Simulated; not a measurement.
# Co (Cobalt) (001): surface energy and levels, part 2 of 3

This session takes Co (Cobalt) and sets out to compute energy, relaxation and work function or band edges of the (001) face.

DFT LDA, scalar-relativistic, plane waves, PAW. Earlier steps stand in the parts before.

**4. The slab as cut, atoms at the bulk's places**

A dipole layer in the vacuum cancels the field that periodic copies would set up if the slab's two faces differ.

input.yaml

```yaml
crystal:
  lattice:
    - [2.4291469062, 0.0, 0.0]
    - [-1.2145734531, 2.1037029303, 0.0]
    - [0.0, 0.0, 26.7564733234]
  atoms:
    - { symbol: Co, position: [0.3333333333, 0.6666666667, 0.2803059996], spin: 1.72 }
    - { symbol: Co, position: [0.6666666667, 0.3333333333, 0.353537333], spin: 1.72 }
    - { symbol: Co, position: [0.3333333333, 0.6666666667, 0.4267686665], spin: 1.72 }
    - { symbol: Co, position: [0.6666666667, 0.3333333333, 0.5], spin: 1.72 }
    - { symbol: Co, position: [0.3333333333, 0.6666666667, 0.5732313335], spin: 1.72 }
    - { symbol: Co, position: [0.6666666667, 0.3333333333, 0.646462667], spin: 1.72 }
    - { symbol: Co, position: [0.3333333333, 0.6666666667, 0.7196940004], spin: 1.72 }
basis:
  ecutwfc: 420
kpoints:
  mp_grid: { grid: [15, 15, 1] }
hamiltonian:
  xc: lda
scf:
  occupations: { method: gaussian, width: 0.1 }
output:
  forces: true
  stress: true
  eigenvalues: true
  populations: true
  write_density: true
  write_potential: true
  elf: true
  volumetric_format: npy
magnetization:
  spin_polarized: true
efield:
  axis: 3
  dipole_correction: true
```

Command:

```sh
dft run input.yaml --threads 2 --pin off --max-ram 5120MiB --backend cpu --events-out ev --progress --plain --runs-dir out
```

What it wrote:

```text
Warning: RAYON_NUM_THREADS=2 ignored (pool sized by the plan → 2); use --threads N
Engine: dft, aarch64-unknown-linux-gnu
Pseudopotentials: kind: paw
Pseudopotential: Co, paw, valence charge 17, recommended cutoff 420 eV (normal), Co.paw
Functional definition: SPW92
  exchange = slater_x
  correlation = pw_c
Crystal: 7 atoms, lattice volume = 136.731 Å³
Basis set: ecut = 420 eV, 2579 PW (Γ)
Bands: 79, of which v1, the nominal top of the filled ones, is band 60 counted from 1 (59 counted from 0)
Symmetry: 6 space group operations
k-points: 27 of 225 (time reversal used)
Non-local potential: Co, projectors of the file, l = 0: 3, l = 1: 2, l = 2: 3, l = 3: 1
PAW form: soft (Blöchl's): semilocal exchange-correlation on the pseudo side does not see the compensation charge
PAW frozen core: Co, regenerated for the run's functional, and the local potential with it (the file was generated under x = pbe(κ = 0.804, μ = 0.2195149727645171), c = pbe(β = 0.06672455060314922))
PAW one-centre angular grid: Co, 590 points (default); XC on 64 Gauss nodes
Initial density: superposition of atomic densities (neutral atoms: chi_scale 0, normalization atom)
Starting moments: Σ|m| = 12.04 μB on 7 of 7 sites
Initial wavefunctions: pseudopotential atomic-orbital guess
Functional: x = slater, c = lda
SCF iter   1: F=—  HF=-35434.995893 eV  |F-HF|=—  |Δ(HF+E_count)|=         —  Δρ=7.31e-2 (↑3.96e-2 ↓7.31e-2)  dr2=1.54e1  dr2_m=7.25e-1  M=11.273 μB ∫|m|=11.549 μB  β_m=1.00  ethr=3.10e-3  p=0.000 e·Å  D=3.03e-13 V/Å  ΔV_dip=-0.00 eV  dr2_dipole=1.67e-9  V_vac-E_F(+/−)=8.08/8.08 eV  ⟨swp⟩=9.6  Hψ=21185  notcnv=0  defer=95
Mixer restart at iter 1: flushing history
efield: sawtooth ramp at fractional position 0.9500 (placed from the atoms, in the widest stretch of the axis that holds none; the zero of the levels goes with the place), width 0.1000; the density the first Hamiltonian is built on has a dipole p = 0.000 e·Å; the dipole correction subtracts the counter field D = 3.03e-13 V/Å, which shifts the + side's vacuum level by -0.00 eV against the − side's; the planar-averaged density in the ramp window peaks in size at 3.6e-6 e/Å³
preconditioner: auto → LDOS  [metal: Δε(μ)=0.016 eV  Ē_g=8.138 eV  σ=0.100 eV  W_gap=0.09  n_scr=22 (ndim 8)  ℏωp=25.2 eV  f_vac=0.443  D(μ)=7.93/eV (n_scr^D=92)]
spin=Collinear: LDOS preconditioning applied to the charge; magnetization (m = ρ↑ − ρ↓) channel mixes plain (no charge-response kernel on spin).
SCF iter   2: F=—  HF=-35431.618545 eV  |F-HF|=—  |Δ(HF+E_count)|=    3.38e0  Δρ=2.33e-2 (↑2.33e-2 ↓9.80e-3)  dr2=6.47e-1  dr2_m=2.75e-1  M=11.563 μB ∫|m|=12.176 μB  β_m=0.31  ethr=3.10e-3  p=0.000 e·Å  D=2.54e-5 V/Å  ΔV_dip=-0.00 eV  dr2_dipole=4.10e-8  V_vac-E_F(+/−)=6.99/6.99 eV  ⟨swp⟩=3.5  Hψ=9644  notcnv=0  defer=403
density mixer auto → msr1: a metal under ldos (density of states about μ 3.33 of a free-electron gas's, 22 screened modes)
SCF iter   3: F=—  HF=-35434.089484 eV  |F-HF|=—  |Δ(HF+E_count)|=    2.47e0  Δρ=1.17e-2 (↑1.17e-2 ↓8.19e-3)  dr2=1.56e-1  dr2_m=1.08e-1  M=11.443 μB ∫|m|=12.080 μB  β_m=0.49  ethr=5.44e-4  p=0.000 e·Å  D=2.95e-5 V/Å  ΔV_dip=-0.00 eV  dr2_dipole=3.54e-8  V_vac-E_F(+/−)=6.46/6.46 eV  ⟨swp⟩=3.1  Hψ=8237  notcnv=0  defer=403
SCF iter   4: F=—  HF=-35436.972677 eV  |F-HF|=—  |Δ(HF+E_count)|=    2.88e0  Δρ=7.61e-3 (↑7.61e-3 ↓5.57e-3)  dr2=1.63e-1  dr2_m=1.19e-2  M=11.307 μB ∫|m|=11.958 μB  β_m=0.56  ethr=1.31e-4  p=0.000 e·Å  D=1.35e-5 V/Å  ΔV_dip=-0.00 eV  dr2_dipole=1.30e-7  V_vac-E_F(+/−)=5.72/5.72 eV  ⟨swp⟩=3.0  Hψ=8990  notcnv=0  defer=403
SCF iter   5: F=—  HF=-35437.437004 eV  |F-HF|=—  |Δ(HF+E_count)|=   4.64e-1  Δρ=3.91e-3 (↑3.91e-3 ↓3.81e-3)  dr2=5.62e-2  dr2_m=7.18e-4  M=11.225 μB ∫|m|=11.863 μB  β_m=0.69  ethr=1.31e-4  p=0.000 e·Å  D=1.08e-5 V/Å  ΔV_dip=-0.00 eV  dr2_dipole=1.03e-7  V_vac-E_F(+/−)=5.60/5.60 eV  ⟨swp⟩=2.0  Hψ=7106  notcnv=0  defer=401
SCF iter   6: F=—  HF=-35437.567032 eV  |F-HF|=—  |Δ(HF+E_count)|=   1.30e-1  Δρ=1.82e-3 (↑1.82e-3 ↓1.80e-3)  dr2=9.71e-3  dr2_m=8.21e-4  M=11.151 μB ∫|m|=11.796 μB  β_m=0.80  ethr=4.73e-5  p=-0.000 e·Å  D=-1.55e-6 V/Å  ΔV_dip=0.00 eV  dr2_dipole=8.08e-8  V_vac-E_F(+/−)=5.51/5.51 eV  ⟨swp⟩=2.4  Hψ=8385  notcnv=0  defer=413
SCF iter   7: F=—  HF=-35437.586747 eV  |F-HF|=—  |Δ(HF+E_count)|=   1.97e-2  Δρ=1.15e-3 (↑8.96e-4 ↓1.15e-3)  dr2=5.10e-3  dr2_m=1.87e-4  M=11.101 μB ∫|m|=11.760 μB  β_m=0.67  ethr=8.16e-6  p=0.000 e·Å  D=2.82e-6 V/Å  ΔV_dip=-0.00 eV  dr2_dipole=5.72e-8  V_vac-E_F(+/−)=5.48/5.48 eV  ⟨swp⟩=2.6  Hψ=8576  notcnv=0  defer=414
SCF iter   8: F=—  HF=-35437.586741 eV  |F-HF|=—  |Δ(HF+E_count)|=   5.62e-6  Δρ=2.87e-4 (↑2.87e-4 ↓2.75e-4)  dr2=2.14e-4  dr2_m=4.23e-5  M=11.092 μB ∫|m|=11.753 μB  β_m=0.66  ethr=4.29e-6  p=-0.000 e·Å  D=-1.31e-7 V/Å  ΔV_dip=0.00 eV  dr2_dipole=1.55e-10  V_vac-E_F(+/−)=5.45/5.45 eV  ⟨swp⟩=2.6  Hψ=7444  notcnv=0  defer=414
SCF iter   9: F=—  HF=-35437.586717 eV  |F-HF|=—  |Δ(HF+E_count)|=   2.44e-5  Δρ=1.78e-4 (↑1.78e-4 ↓1.43e-4)  dr2=5.37e-5  dr2_m=1.29e-5  M=11.089 μB ∫|m|=11.751 μB  β_m=0.68  ethr=1.80e-7  p=0.000 e·Å  D=4.72e-7 V/Å  ΔV_dip=-0.00 eV  dr2_dipole=5.03e-13  V_vac-E_F(+/−)=5.44/5.44 eV  ⟨swp⟩=2.7  Hψ=7809  notcnv=0  defer=414
[... 16 lines left out ...]
SCF iter  21: F=-35437.586711 eV  HF=-35437.586711 eV  |F-HF|=4.27e-9  |Δ(HF+E_count)|=  7.28e-12  Δρ=1.09e-6 (↑3.04e-7 ↓1.09e-6)  dr2=4.78e-9  dr2_m=2.12e-10  M=11.088 μB ∫|m|=11.751 μB  β_m=1.00  ethr=1.00e-12  p=0.000 e·Å  D=1.89e-7 V/Å  ΔV_dip=-0.00 eV  dr2_dipole=1.94e-11  V_vac-E_F(+/−)=5.44/5.44 eV  ⟨swp⟩=7.8  Hψ=25089  notcnv=0  κ⁻¹=5.9e-6(r=5)
iter 22 met the thresholds in force, and the SCF goes on: an eigenvalue changes by 5.01 meV, over its tolerance of 1.00 meV (output.eigenvalues, Limitations)
SCF iter  22: F=-35437.586711 eV  HF=-35437.586711 eV  |F-HF|=4.31e-9  |Δ(HF+E_count)|=  7.28e-11  Δρ=5.76e-7 (↑1.89e-7 ↓5.76e-7)  dr2=3.84e-9  dr2_m=5.14e-11  M=11.088 μB ∫|m|=11.751 μB  β_m=1.00  ethr=1.00e-12  p=-0.000 e·Å  D=-3.50e-7 V/Å  ΔV_dip=0.00 eV  dr2_dipole=4.91e-10  V_vac-E_F(+/−)=5.44/5.44 eV  ⟨swp⟩=6.0  Hψ=20959  notcnv=0  κ⁻¹=5.3e-6(r=6)
iter 23 met the thresholds in force, and the SCF goes on: an eigenvalue changes by 5.70 meV, over its tolerance of 1.00 meV (output.eigenvalues, Limitations)
SCF iter  23: F=-35437.586711 eV  HF=-35437.586711 eV  |F-HF|=1.63e-9  |Δ(HF+E_count)|=  6.55e-11  Δρ=4.04e-7 (↑1.36e-7 ↓4.04e-7)  dr2=1.50e-9  dr2_m=2.44e-11  M=11.088 μB ∫|m|=11.751 μB  β_m=1.00  ethr=1.00e-12  p=0.000 e·Å  D=7.97e-8 V/Å  ΔV_dip=-0.00 eV  dr2_dipole=3.58e-12  V_vac-E_F(+/−)=5.44/5.44 eV  ⟨swp⟩=5.2  Hψ=18777  notcnv=0  κ⁻¹=3.2e-6(r=7)
iter 24 met the thresholds in force, and the SCF goes on: an eigenvalue changes by 4.27 meV, over its tolerance of 1.00 meV (output.eigenvalues, Limitations)
SCF iter  24: F=-35437.586711 eV  HF=-35437.586711 eV  |F-HF|=9.02e-10  |Δ(HF+E_count)|=  9.46e-11  Δρ=4.61e-7 (↑1.29e-7 ↓4.61e-7)  dr2=1.08e-9  dr2_m=3.65e-11  M=11.088 μB ∫|m|=11.751 μB  β_m=1.00  ethr=1.00e-12  p=0.000 e·Å  D=1.00e-8 V/Å  ΔV_dip=-0.00 eV  dr2_dipole=8.99e-12  V_vac-E_F(+/−)=5.44/5.44 eV  ⟨swp⟩=5.1  Hψ=18832  notcnv=0  κ⁻¹=6.4e-7(r=8)
iter 25 met the thresholds in force, and the SCF goes on: an eigenvalue changes by 1.99 meV, over its tolerance of 1.00 meV (output.eigenvalues, Limitations)
SCF iter  25: F=-35437.586711 eV  HF=-35437.586711 eV  |F-HF|=4.80e-10  |Δ(HF+E_count)|=  3.64e-11  Δρ=2.76e-7 (↑7.05e-8 ↓2.76e-7)  dr2=4.11e-10  dr2_m=1.38e-11  M=11.088 μB ∫|m|=11.751 μB  β_m=1.00  ethr=1.00e-12  p=0.000 e·Å  D=3.40e-8 V/Å  ΔV_dip=-0.00 eV  dr2_dipole=8.81e-11  V_vac-E_F(+/−)=5.44/5.44 eV  ⟨swp⟩=5.1  Hψ=18447  notcnv=0  κ⁻¹=4.8e-7(r=8)
SCF iter  26: F=-35437.586711 eV  HF=-35437.586711 eV  |F-HF|=8.73e-11  |Δ(HF+E_count)|=  2.18e-11  Δρ=2.02e-7 (↑4.59e-8 ↓2.02e-7)  dr2=1.62e-10  dr2_m=8.00e-12  M=11.088 μB ∫|m|=11.751 μB  ethr=1.00e-12  p=-0.000 e·Å  D=-8.76e-9 V/Å  ΔV_dip=0.00 eV  dr2_dipole=4.21e-11  V_vac-E_F(+/−)=5.44/5.44 eV  ⟨swp⟩=4.8  Hψ=17447  notcnv=0
SCF 1 converged in 26 iterations: F = -35437.586711 eV  dr2 = 1.62e-10
WARN: The output density's exchange-correlation potential varies sharply where the density is thin. Do not read a vacuum level from v_tot or v_xc, or from such a field of the output density. On a cell that repeats whose density bears no net charge and no dipole along the vacuum's axis use v_es (v_loc + v_h of the components); under efield.dipole_correction with no amplitude use v_es + v_field, which holds any external_charges[].barrier, or the levels of the report's work_function block, which leave it out; under a non-zero efield.amplitude the vacuum is tilted and has no level; on a cell that repeats and bears such a dipole with no correction it is tilted too, and efield.dipole_correction with no amplitude gives each side of its ramp a level where efield: is served; in a cell that repeats whose density bears a net charge (total_charge, or a fill off its count) it is curved and has none; of a slab under crystal.periodic whose density bears no net charge use v_es, which has a level on each side, short of where the two are joined; of another it falls or rises all the way out and has none; of a slab beside external_charges read slab_vacuum_level instead, which it has where they leave it neutral. The grid or the basis barely resolves most such structure, and the values can differ between equally converged runs; as a rule a tighter scf.convergence.dr2_threshold does not remove it. Where the density itself ripples (under the LDA too) a higher basis.ecutwfc lessens it. The files hold the spikes' plane waves up to the density's cutoff. Files: v_tot_of_output_density and the like, and their columns of v_z.tsv (output.write_potential); v_xc_of_output_density and the like, and their columns of v_comp_z.tsv (output.write_potential_components). Measured: with its Gaussian average of σ = 0.25 Å subtracted twice, the exchange-correlation potential is over 0.1 eV at 144 of the grid points where the equally averaged density (valence and model cores) is under 1e-3 e/Å³, and 0.159 eV at the most among them, at an averaged density of 1.2e-5 e/Å³. The input density's (outcome.potential() and, of a run that writes arrays, v_tot and v_xc) is over 0.1 eV, so measured, at 144 points of its own thin density, 0.159 eV at the most. See output.write_potential in the manual, Limitations
SCF converged after 26 iterations
an eigenvalue changed by more than its tolerance at an iteration that met the thresholds in force, so the SCF went on 7 times, its first undamped step at iteration 16: the last check found none over its tolerance
Magnetization: 11.0878 μB (65.0439 up, 53.9561 down)
Absolute magnetization: 11.7542 μB (∫|ρ↑−ρ↓|, with the PAW one-centre terms)
Spin contamination: 0.1320 ħ² per cell (⟨S²⟩ above its minimum at these occupations)
Per-site moments (μB) at R_I (Å): [(1.6997365272265241, 0.9939636217676106), (1.6253546032844797, 0.9939636217676106), (1.5637696862188735, 0.9939636226651054), (1.5824737087932343, 0.9939636226651054), (1.5637700947238766, 0.9939636226651054), (1.6253543748912844, 0.99396362176761), (1.69973729437398, 0.99396362176761)]
Free energy (F): -35437.586711 eV
Harris-Foulkes:  -35437.586711 eV  (|F-HF|=8.73e-11)
Internal energy: -35437.553801 eV  (E = F + TS)
E sigma→0 (E₀):  -35437.570256 eV
Entropy (-TS):   -0.032910 eV (-4.701 meV/atom)
Fermi energy:    7.734137 eV
Dipole field:    D = 0.000011 V/Å  (p = 0.000008 e·Å, saw-weighted, corrected)
Work function:   Φ+ = 5.4381 eV   Φ− = 5.4383 eV
Levels:          The Fermi level and band energies are counted from a zero that moves with the ramp; work functions are not
--- Per-component energies (eV) ---
  E_band       = -2984.644541
  E_kinetic    = 3189.107480
  E_local      = -288896.982087  (includes V_loc(G=0)·N_el)
  E_nonlocal   = 3218.594104
  E_hartree    = 142184.990714
  E_xc         = -1105.589758
  E_vxc        = -1435.331074  (∫ρ·V_xc dr)
  E_paw        = -10170.525321  (= ΣΔE_a)
  E_vpaw       = -3430.011974  (= ΣTr[D̂ρ^β])
  E_aug_tail   = 0.000229  (compensation charges beyond the density's cutoff)
  E_efield     = 0.000000  (sawtooth field / dipole correction)
  E_vefield    = 0.000000  (∫n·V_field dr)
  E_ewald      = 116139.923083
  E_core_change = 2.927754  (= ΣΔE_core)
  E_smearing   = -0.032910  (= −TS)
  E_closure    = -0.000000  (closes the sum)
  Σ components = -35437.586711   (vs F -35437.586711, Δ=0.00e0)
--- Forces (eV/Å), atoms counted from 1 ---
  atom   1  Co     0.00000000    -0.00000000     0.35307701
  atom   2  Co     0.00000000    -0.00000000    -0.46918232
  atom   3  Co     0.00000000     0.00000000     0.17229713
  atom   4  Co     0.00000000    -0.00000000    -0.00000079
  atom   5  Co     0.00000000     0.00000000    -0.17229719
  atom   6  Co    -0.00000000    -0.00000000     0.46918171
  atom   7  Co     0.00000000    -0.00000000    -0.35307796
  max |Σ_I F_I| component: 2.41e-6 eV/Å
--- Stress (GPa, compression-positive) ---
       -2.513246       0.000000       0.000000
        0.000000      -2.513246       0.000000
        0.000000       0.000000      -1.344880
  P = ⅓ Tr σ = -2.1238 GPa (-21.238 kbar)
--- Band table (eV; the first three rows and the last of 54) ---
  k-point 0 ↑: bands = ["-87.5000", "-87.4994", "-87.4436", "-87.3965", "-87.3812", "-87.3773", "-87.3746", "-51.3300", "-51.3069", "-51.2051", "-51.0809", "-51.0345", "-50.9634", "-50.9634", "-50.9629", "-50.9629", "-50.9624", "-50.9181", "-50.9181", "-50.8865", "-50.8865", "-50.8863", "-50.8706", "-50.8706", "-50.8384", "-50.8384", "-50.8384", "-50.8384", "-1.5837", "-1.0484", "-0.1810", "0.8395", "1.6994", "2.1042", "2.1957", "4.7795", "4.7841", "4.9159", "4.9975", "4.9975", "5.0139", "5.0139", "5.0431", "5.0682", "5.0682", "5.1341", "5.1341", "5.1583", "5.2840", "5.2840", "5.3919", "5.3919", "5.4627", "5.4627", "5.9833", "5.9833", "6.1372", "6.2128", "6.2128", "6.5139", "6.5139", "6.8058", "6.8058", "6.9712", "6.9712", "7.0799", "7.0799", "7.1549", "7.1549", "7.3467", "7.7481", "12.7554", "13.0012", "13.9926", "15.3720", "15.7813", "17.5435", "17.9796", "20.3130"]
  k-point 1 ↑: bands = ["-87.4974", "-87.4969", "-87.4410", "-87.3944", "-87.3793", "-87.3754", "-87.3729", "-51.3245", "-51.3028", "-51.2033", "-51.0832", "-51.0379", "-50.9752", "-50.9744", "-50.9672", "-50.9669", "-50.9667", "-50.9289", "-50.9220", "-50.9017", "-50.8897", "-50.8852", "-50.8824", "-50.8731", "-50.8517", "-50.8511", "-50.8416", "-50.8416", "-1.4191", "-0.8883", "-0.0278", "0.9852", "1.8388", "2.2297", "2.3062", "4.6676", "4.7227", "4.8660", "4.8738", "4.8985", "4.9858", "4.9949", "5.0676", "5.0813", "5.1149", "5.1455", "5.2025", "5.2098", "5.2889", "5.3532", "5.3640", "5.4180", "5.4590", "5.5366", "5.8181", "5.9439", "5.9786", "6.1614", "6.1866", "6.4408", "6.4949", "6.5243", "6.6830", "6.7951", "6.9723", "7.0045", "7.0916", "7.1749", "7.3978", "8.0514", "8.5294", "12.9016", "13.1520", "14.1263", "15.5079", "15.8554", "17.6801", "18.0865", "20.4516"]
  k-point 2 ↑: bands = ["-87.4903", "-87.4898", "-87.4335", "-87.3885", "-87.3740", "-87.3698", "-87.3681", "-51.3088", "-51.2912", "-51.1991", "-51.0947", "-51.0538", "-51.0048", "-51.0016", "-50.9870", "-50.9780", "-50.9773", "-50.9557", "-50.9336", "-50.9331", "-50.9126", "-50.8986", "-50.8986", "-50.8872", "-50.8803", "-50.8797", "-50.8506", "-50.8505", "-0.9379", "-0.4234", "0.4112", "1.3941", "2.2255", "2.5747", "2.6050", "4.4094", "4.4315", "4.6532", "4.6991", "4.7162", "4.7989", "4.8606", "5.0276", "5.0971", "5.1836", "5.2569", "5.2612", "5.3416", "5.3590", "5.3871", "5.4248", "5.4771", "5.5490", "5.6183", "5.7472", "5.7801", "5.8894", "5.8912", "6.1449", "6.1507", "6.4058", "6.4562", "6.7698", "6.7774", "6.9735", "7.1186", "7.2224", "7.3218", "8.0662", "9.0111", "9.7110", "13.3346", "13.6037", "14.5182", "15.9138", "16.0977", "18.0915", "18.4140", "20.8663"]
  k-point 26 ↓: bands = ["-85.5078", "-85.5078", "-85.4928", "-85.4901", "-85.4901", "-85.3426", "-85.3426", "-49.4169", "-49.4150", "-49.3935", "-49.3854", "-49.3793", "-49.3740", "-49.3450", "-49.3394", "-49.2992", "-49.2868", "-49.2649", "-49.2587", "-49.1962", "-49.1803", "-49.1802", "-49.1754", "-49.1480", "-49.1374", "-49.1287", "-49.0346", "-49.0343", "4.3704", "4.5416", "4.6218", "4.6291", "4.7297", "4.7479", "4.7646", "4.8180", "4.8363", "4.8575", "4.8643", "5.2522", "5.2681", "5.8814", "5.9072", "6.0076", "6.0708", "6.1074", "6.4939", "6.4956", "6.6270", "6.6280", "7.3164", "7.3196", "7.4729", "7.8418", "8.3213", "8.5328", "8.5382", "8.7276", "8.7384", "8.7766", "8.8081", "8.8667", "8.8690", "13.6851", "14.2920", "14.3777", "14.3842", "14.4624", "14.5142", "14.5734", "15.0196", "15.0312", "15.1805", "16.2424", "17.4339", "18.0057", "18.0473", "18.7487", "19.1761"]
--- Löwdin populations: 7 sites ---
  site symbol       q [e]    m [muB]
     0     Co     16.7971     1.7153
     1     Co     16.7838     1.6285
     2     Co     16.7978     1.5686
     3     Co     16.7850     1.5847
     4     Co     16.7978     1.5686
     5     Co     16.7838     1.6285
     6     Co     16.7971     1.7153
  spilling = 0.012249 (of n_electrons = 119.000000)
```

Run time: 2.9 min. Hardware: 2 threads of Arm Neoverse V1, shared host; peak memory 0.67 GiB.

This gives work function 5.44 eV.

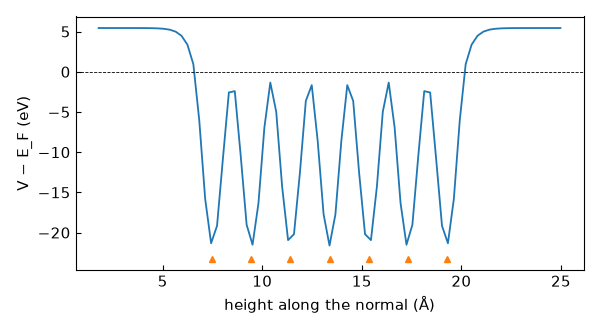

Plane-averaged electrostatic potential energy of an electron across the slab, counted from the Fermi level; triangles mark the atomic planes. The flat parts are the vacuum levels.

Per atom:

| atom | moment in the atom's sphere (μB) | Löwdin electrons |
| --- | --- | --- |
| Co1 | 1.70 | 16.80 |
| Co2 | 1.63 | 16.78 |
| Co3 | 1.56 | 16.80 |
| Co4 | 1.58 | 16.78 |
| Co5 | 1.56 | 16.80 |
| Co6 | 1.63 | 16.78 |
| Co7 | 1.70 | 16.80 |

The Löwdin counts miss 1.46 of the 119 electrons, which the atomic orbitals do not span, so they are no charges.

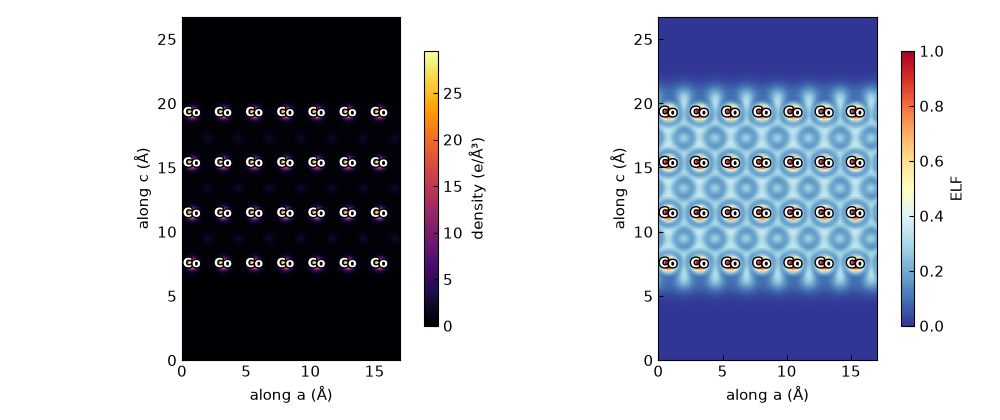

Density (left) and ELF (right) in a lattice plane of the grid's cell (edges 2.43 and 26.76 Å, at 0.667 of the third edge), which holds Co. Only atoms in the plane are labelled; the density scale stops at 29.52 e/Å³. Both are smooth fields of the valence electrons: close to the nuclei they are not physical.

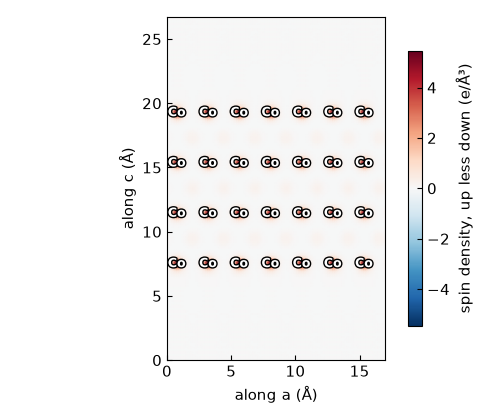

Spin density in a lattice plane of the grid's cell (edges 2.43 and 26.76 Å, at 0.667 of the third edge), which holds Co.

(Part 2 of 3 ends here.)
